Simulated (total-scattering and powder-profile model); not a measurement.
# How small crystallites broaden the lines of CoAsSe

CoAsSe, monoclinic, space group P2/m (No. 10); a = 4.834 Å, b = 3.561 Å, c = 5.788 Å and β = 91.3° (computed by DFT). The lines were simulated for Cu Kα₁ and Kα₂ radiation with everything equal but the crystallites: large ones, ones of 30 nm and 20 nm, and ones with a microstrain of 0.4 %. The left panel shows the shape that the simulation gives one line, without its neighbours; the right one shows the widths of all lines. All widths are those of the Kα₁ line alone; the Kα₂ line beside it widens the peak that is measured.

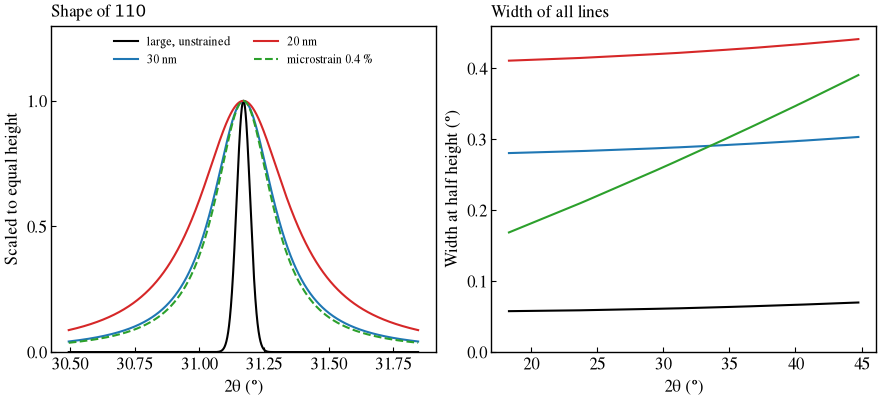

(110) at 31.2° is 0.062° wide for large, unstrained crystallites, which is the instrument's share, and 0.422° for crystallites of 20 nm. Scherrer's formula D = 0.9λ/(β cos θ), with the difference of 0.360° as β, gives 23 nm against the 20 nm put in; the two widths don't simply add, since the instrument's part is Gaussian and that of the size Lorentzian. Microstrain, a spread of the lattice constants, broadens lines by 4ε tan θ and so acts most at high angles (0.169° to 0.391° wide over this range at 0.4 %), while the size broadens them by 1/cos θ, nearly evenly at low angles. That difference tells the two apart. The run says nothing on whether this crystal structure is the stable one.
